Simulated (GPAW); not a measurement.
## Cost against accuracy in the optics of InF (model structure)

How far do the settings move the optical read-outs of InF (model structure)? The structure is a model built here, which may or may not match a known phase. It was built so: All Cl replaced by F in the Cmcm structure of InCl. The cell given below was relaxed beforehand with the unnamed code.

Program: GPAW 26.7.0. Level of theory: DFT, PBE, plane-wave PAW (GPAW data sets), scalar-relativistic, RPA, optical limit. Results are calculated unless marked as measured.

## (1) Starting point

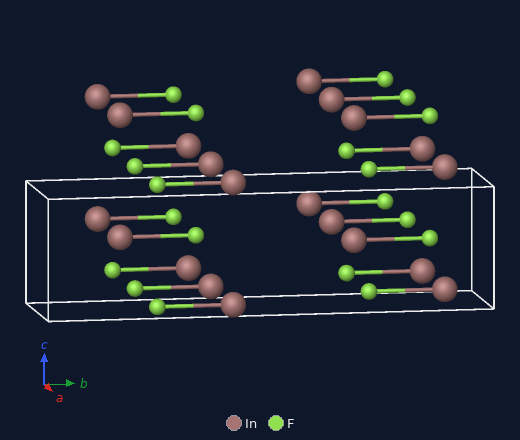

The starting structure, seen slightly off an axis (indium brown, fluorine green). 2×1×2 cells are drawn. This picture shows the conventional cell, with its axes. Some periodic images of atoms are drawn too.

## (2) Ground state

First the ground state: is it a metal or has it a gap?

This step: DFT, PBE, plane-wave PAW (GPAW data sets), scalar-relativistic, ground state (GPAW 26.7.0).

gs.py

```python
from ase import Atoms
from ase.dft.bandgap import bandgap
from gpaw import GPAW, PW, FermiDirac

atoms = Atoms(['In', 'In', 'F', 'F'],
              cell=[[1.84507369, -6.81587962, 0.00000000],
                    [1.84507369, 6.81587962, 0.00000000],
                    [0.00000000, 0.00000000, 3.71922436]],
              scaled_positions=[[0.63548864, 0.36451136, 0.25000000],
                                [0.36451136, 0.63548864, 0.75000000],
                                [0.19425191, 0.80574809, 0.75000000],
                                [0.80574809, 0.19425191, 0.25000000]],
              pbc=[True, True, True])
atoms.calc = GPAW(mode=PW(500), xc='PBE', kpts={'size': (6, 6, 6), 'gamma': True},
                  occupations=FermiDirac(0.05), maxiter=150, txt='gs.txt')
print('energy (eV)', atoms.get_potential_energy())
print('Fermi level (eV)', atoms.calc.get_fermi_level())
print('valence electrons', atoms.calc.get_number_of_electrons())
print('gap (eV)', bandgap(atoms.calc, output=None)[0])
print('direct gap (eV)', bandgap(atoms.calc, direct=True, output=None)[0])
atoms.calc.write('gs.gpw')
```

Command:

```sh
$ OMP_NUM_THREADS=1 python gs.py
```

Numbers of over 12 decimals in the logs are rounded to 6 here.

The log of the run:

```text
__  _  _
 | _ |_)|_||  |
 |__||  | ||/\| - 26.7.0

Versions:
  Python: 3.12.14
  ASE:    3.29.0
  Numpy:  2.5.5
  Scipy:  1.18.1
  Libxc:  7.0.0

Input parameters:
  mode=PW(ecut=500.0),
  kpts=MonkhorstPack(size=(6, 6, 6), gamma=True),
  maxiter=150,
  occupations=Occupations(name='fermi-dirac', width=0.05, fixmagmom=False),
  xc=XC(name='PBE')

Diagonalizing LCAO Hamiltonian
Converting LCAO to pw mode

             F
[...]
|         24 |        10.398 |     0.000 |
|         25 |        10.655 |     0.000 |

Gap: 1.549 eV
Transition (v -> c):
  (s=0, k=41, n=19, [0.33, 0.17, 0.17]) -> (s=0, k=40, n=20, [0.33, 0.17, 0.00])
Direct/indirect transitions are different
Direct gap: 1.550 eV
Transition at: (s=0, k=40, n=19, [0.33, 0.17, 0.00])

--- standard output ---
energy (eV) -15.390425
Fermi level (eV) 3.178294
valence electrons 40.0
gap (eV) 1.548828
direct gap (eV) 1.549870
[key lines of the parts left out:]
Converged in 9 steps
Free energy:     -15.390425
dipole moment: (0.000000, -0.000000, 0.000000)  # |e|*Ang
```

The job ended after 81 s (1 thread of Arm Neoverse V2, shared host; peak memory 0.27 GiB).

Read-outs, printed or worked out from the files:

```
energy                 : -15.39 eV
Fermi energy           : 3.178 eV
gap on the k-mesh      : 1.549 eV
direct gap on the mesh : 1.550 eV
electrons              : 40
```

There is a gap, 1.55 eV on this mesh (points off the mesh can give less), so no carriers' term is needed.

## (3) Bands for the response

The response needs many more empty bands than the density does.

This step: DFT, PBE, plane-wave PAW (GPAW data sets), scalar-relativistic, bands at fixed density (GPAW 26.7.0).

nscf.py

```python
from ase.dft.bandgap import bandgap
from gpaw import GPAW, FermiDirac

calc = GPAW('gs.gpw').fixed_density(kpts={'size': (8, 8, 8), 'gamma': True}, nbands=42, convergence={'bands': 36},
                                    occupations=FermiDirac(0.001), txt='nscf.txt')
print('gap (eV)', bandgap(calc, output=None)[0])
print('direct gap (eV)', bandgap(calc, direct=True, output=None)[0])
calc.write('full.gpw', mode='all')
```

Command:

```sh
$ OMP_NUM_THREADS=1 python nscf.py
```

The log of the run:

```text
Diagonalizing LCAO Hamiltonian
Converting LCAO to pw mode
convergence criteria:
- Maximum integral of absolute [eigenst]ate change: 4e-08 eV^2 / valence electron
maximum number of iterations: 150

SCF iterations
|iter     |      energy | eigst |  dens |
|iter:   1||             | +2.78 |       |
|iter:   2||             | +1.42 |       |
|iter:   3||             | +0.58 |       |
[...]
|iter:  11||             | -5.94 |       |
|iter:  12||             | -6.72 |       |
|iter:  13||             | -7.43c|       |
SCF steps: 13
  __  _  _
 | _ |_)|_||  |
 |__||  | ||/\| - 26.7.0

Versions:
  Python: 3.12.14
  ASE:    3.29.0
  Numpy:  2.5.5
  Scipy:  1.18.1
  Libxc:  7.0.0

Input parameters:
  mode=PW(ecut=500.0),
  convergence={'bands': 36},
  gpts=array([40, 40, 20]),
  kpts=MonkhorstPack(size=(8, 8, 8), gamma=True),
  maxiter=150,
  nbands=42,
  occupations=Occupations(name='fermi-dirac', width=0.001, fixmagmom=False),
  parallel={},
  xc=XC(name='PBE')

--- standard output ---
gap (eV) 1.518272
direct gap (eV) 1.530866
```

Wall time 6.1 min (1 thread); peak memory 0.52 GiB.

Numbers from this step:

| Item | Value |
| --- | --- |
| gap on the k-mesh | 1.518 eV |
| direct gap on the mesh | 1.531 eV |

## (4) Dielectric function, RPA

Transitions between filled and empty bands, summed over the zone, give the optical response, so mesh, band count and broadening shape it.

The induced potential is part of this response.

This step: DFT, PBE, plane-wave PAW (GPAW data sets), scalar-relativistic, RPA, optical limit (GPAW 26.7.0).

df.py

```python
from gpaw.response.df import DielectricFunction

df = DielectricFunction('full.gpw', frequencies={'type': 'nonlinear', 'domega0': 0.03, 'omega2': 8},
                        ecut=30,
                        eta=0.15,
                        nbands=36,
                        txt='df.txt')
for direction in ['x', 'y', 'z']:
    df.get_dielectric_function(xc='RPA', direction=direction, filename=f'df_{direction}.csv')
```

Command:

```sh
$ OMP_NUM_THREADS=1 python df.py
```

The log of the run:

```text
Using integrator: PointIntegrator
NonLinearFrequencyDescriptor(from 0.000 to 41.402 eV, 440 points)
Nonperiodic BCs:  [False False False]
Using integrator: PointIntegrator
NonLinearFrequencyDescriptor(from 0.000 to 41.402 eV, 440 points)
Nonperiodic BCs:  [False False False]

Calculating chi0 body with:
    Ground state adapter containing:
    Number of spins: 1
    Number of kpoints: 512
    Number of irreducible kpoints: 150
    Number of completely occupied states: 20
    Number of partially occupied states: 20

    Linear response parametrization:
    q_c: [0.0, 0.0, 0.0]
[...]
Calculating chi0 optical extensions with:
    Ground state adapter containing:
    Number of spins: 1
    Number of kpoints: 512
    Number of irreducible kpoints: 150
    Number of completely occupied states: 20
    Number of partially occupied states: 20

    Linear response parametrization:
    Number of frequency points: 440
    Planewave cutoff: 30.0
    Number of bands: 36
    Number of planewaves: 41
    Broadening (eta): 0.15
Integrating chi0 head and wings.

Symmetries of q_c:
    Direct symmetries (Uq -> q): 4
    Indirect symmetries (TUq -> q): 0
In total 4 allowed symmetries.

150 groups of equivalent kpoints. 70.703125% reduction.

Integral kind: spectral function wings
```

Run time: 62 s. Hardware: 1 thread; peak memory 0.32 GiB.

This step gave:

```
electronic dielectric constant ε∞, mean over x, y and z (by symmetry where fewer were run) : 4.588
```

The Im ε has structure finer than the step of the table below, so its rows give means over 1 eV, whole bins alone (the curve runs from 0 to 11.9 eV). Peaks (eV: height): E ∥ x 2.9: 4.84, 4.1: 6.62, 4.6: 6.16, 5.9: 3.32; E ∥ y 3.8: 6.26; E ∥ z 3.4: 7.32, 5.1: 5.01.

Sum at mesh points, not converged in k; values under the direct gap are tails of Lorentzian lines. Im ε against photon energy; means over each step:

| photon energy (eV) | E ∥ x | E ∥ y | E ∥ z |
| --- | --- | --- | --- |
| 1 | 0.0883 | 0.106 | 0.0903 |
| 2 | 0.635 | 0.592 | 0.485 |
| 3 | 4.23 | 2.79 | 5.55 |
| 4 | 5.44 | 5.53 | 5.23 |
| 5 | 3.24 | 4.86 | 3.81 |
| 6 | 2.96 | 2.98 | 2.09 |
| 7 | 1.75 | 2.33 | 2.13 |
| 8 | 1.89 | 1.48 | 1.85 |
| 9 | 1.73 | 1.15 | 1.45 |
| 10 | 1.18 | 0.830 | 1.10 |
| 11 | 0.955 | 0.776 | 0.980 |

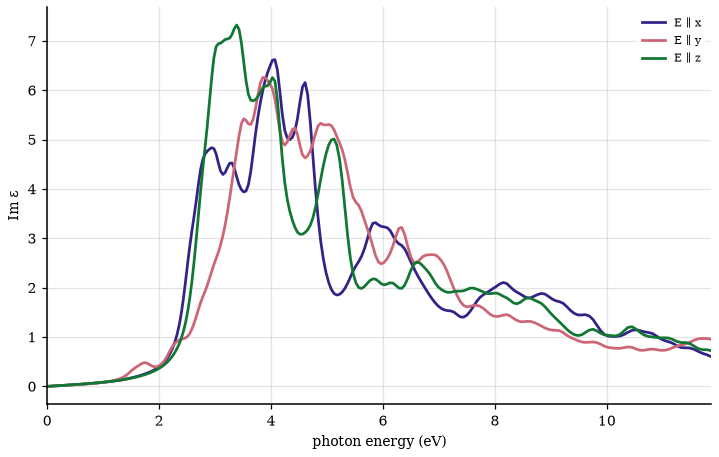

Im ε, plotted against photon energy.

## (5) Coarser mesh, 4×4×4

A change of the response mesh tests the sum over the zone.

This step: DFT, PBE, plane-wave PAW (GPAW data sets), scalar-relativistic, bands at fixed density (GPAW 26.7.0).

Edit nscf.py of step 3 so:

```diff
@@ -3,3 +3,3 @@
 
-calc = GPAW('gs.gpw').fixed_density(kpts={'size': (8, 8, 8), 'gamma': True}, nbands=42, convergence={'bands': 36},
+calc = GPAW('gs.gpw').fixed_density(kpts={'size': (4, 4, 4), 'gamma': True}, nbands=42, convergence={'bands': 36},
                                     occupations=FermiDirac(0.001), txt='nscf.txt')
```

Command:

```sh
$ OMP_NUM_THREADS=1 python nscf.py
```

The log of the run:

```text
Diagonalizing LCAO Hamiltonian
Converting LCAO to pw mode
convergence criteria:
- Maximum integral of absolute [eigenst]ate change: 4e-08 eV^2 / valence electron
maximum number of iterations: 150

SCF iterations
|iter     |      energy | eigst |  dens |
|iter:   1||             | +2.78 |       |
|iter:   2||             | +1.43 |       |
|iter:   3||             | +0.60 |       |
[...]
|iter:  12||             | -6.23 |       |
|iter:  13||             | -7.01 |       |
|iter:  14||             | -7.66c|       |
SCF steps: 14
  __  _  _
 | _ |_)|_||  |
 |__||  | ||/\| - 26.7.0

Versions:
  Python: 3.12.14
  ASE:    3.29.0
  Numpy:  2.5.5
  Scipy:  1.18.1
  Libxc:  7.0.0

Input parameters:
  mode=PW(ecut=500.0),
  convergence={'bands': 36},
  gpts=array([40, 40, 20]),
  kpts=MonkhorstPack(size=(4, 4, 4), gamma=True),
  maxiter=150,
  nbands=42,
  occupations=Occupations(name='fermi-dirac', width=0.001, fixmagmom=False),
  parallel={},
  xc=XC(name='PBE')

--- standard output ---
gap (eV) 1.530866
direct gap (eV) 1.530866
```

Wall time 64 s (1 thread); peak memory 0.25 GiB.

This step gave:

| Property | Result |
| --- | --- |
| gap on the k-mesh | 1.531 eV |

Against step 3 (now k-mesh 4×4×4), the gap on the k-mesh goes from 1.52 to 1.53 eV.

## (6) Dielectric function on the coarser mesh, 4×4×4

This step: DFT, PBE, plane-wave PAW (GPAW data sets), scalar-relativistic, RPA, optical limit (GPAW 26.7.0).

Edit df.py of step 4 so:

```diff
@@ -7,3 +7,3 @@
                         txt='df.txt')
-for direction in ['x', 'y', 'z']:
+for direction in ['x']:
     df.get_dielectric_function(xc='RPA', direction=direction, filename=f'df_{direction}.csv')
```

Command:

```sh
$ OMP_NUM_THREADS=1 python df.py
```

The log of the run:

```text
Using integrator: PointIntegrator
NonLinearFrequencyDescriptor(from 0.000 to 41.107 eV, 439 points)
Nonperiodic BCs:  [False False False]
Using integrator: PointIntegrator
NonLinearFrequencyDescriptor(from 0.000 to 41.107 eV, 439 points)
Nonperiodic BCs:  [False False False]

Calculating chi0 body with:
    Ground state adapter containing:
    Number of spins: 1
    Number of kpoints: 64
    Number of irreducible kpoints: 24
    Number of completely occupied states: 20
    Number of partially occupied states: 20

    Linear response parametrization:
    q_c: [0.0, 0.0, 0.0]
[...]
Calculating chi0 optical extensions with:
    Ground state adapter containing:
    Number of spins: 1
    Number of kpoints: 64
    Number of irreducible kpoints: 24
    Number of completely occupied states: 20
    Number of partially occupied states: 20

    Linear response parametrization:
    Number of frequency points: 439
    Planewave cutoff: 30.0
    Number of bands: 36
    Number of planewaves: 41
    Broadening (eta): 0.15
Integrating chi0 head and wings.

Symmetries of q_c:
    Direct symmetries (Uq -> q): 4
    Indirect symmetries (TUq -> q): 0
In total 4 allowed symmetries.

24 groups of equivalent kpoints. 62.5% reduction.

Integral kind: spectral function wings
```

It took 11 s on 1 thread; peak memory 0.29 GiB.

Numbers from this step:

- electronic dielectric constant ε∞ along x: 5.299

The sum runs over mesh points 0.44 Å⁻¹ apart with no interpolation, so peaks are partly noise of the mesh, and static values can be far off.

The Im ε has structure finer than the step of the table below, so its rows give means over 1 eV, whole bins alone (the curve runs from 0 to 11.9 eV). Peaks (eV: height): base run 2.9: 4.84, 4.1: 6.62, 4.6: 6.16, 5.9: 3.32; dielectric function on the coarser mesh, 4×4×4 3.4: 14.2, 5.9: 4.90.

The runs together. Im ε against photon energy; means over each step:

| photon energy (eV) | base run | dielectric function on the coarser mesh, 4×4×4 |
| --- | --- | --- |
| 1 | 0.0883 | 0.132 |
| 2 | 0.635 | 1.25 |
| 3 | 4.23 | 8.11 |
| 4 | 5.44 | 4.50 |
| 5 | 3.24 | 1.41 |
| 6 | 2.96 | 3.82 |
| 7 | 1.75 | 2.12 |
| 8 | 1.89 | 1.66 |
| 9 | 1.73 | 1.64 |
| 10 | 1.18 | 1.25 |
| 11 | 0.955 | 0.879 |

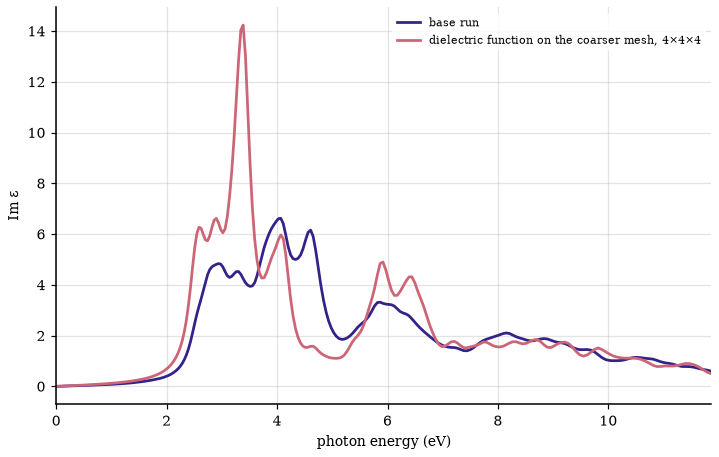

Im ε against photon energy.

ε∞ along x goes from 4.57 to 5.30, in 18 % of the base run's time with the bands' step included (this step alone took 11 s, against 62 s). The two runs hold different numbers of directions, so their times don't compare closely.

## (7) Summary of results

```yaml
electronic_dielectric_constant_eps_infinity_mean_over_x_y_and_z_by_symmetry_where_fewer_were_run_rpa: 4.59
```

ε∞ moves in “dielectric function on the coarser mesh, 4×4×4, E ∥ x” (+16 %). On the mesh the gap is 1.52 eV and the least direct gap 1.53 eV. Excitons and phonon-assisted transitions are missing; PBE gaps are as a rule too small, which pulls the onset down and ε∞ up. Spin-orbit coupling is left out although heavy atoms are present. The curves end at 12 eV, about where the summed bands run out. In this version of GPAW the matrix elements of the optical limit are incomplete, which can lower ε − 1 by up to a tenth where first-row anions or d states rule, and shift it by more in d metals. In the base run the sum runs over mesh points 0.22 Å⁻¹ apart with no interpolation, so peaks are partly noise of the mesh and static values carry its error.

[Machine, clock and banner lines and Python warnings are left out of the logs.]

[Logs are printed without paths, hosts, clocks, repeated set-up lines and the standing remarks that a program may print on its own settings, such as how far it seeks lower states.]

[Hosts, paths, dates, database ids (printed as entryN), source tags and the programs' standing remarks are cut or masked in the printed files.]
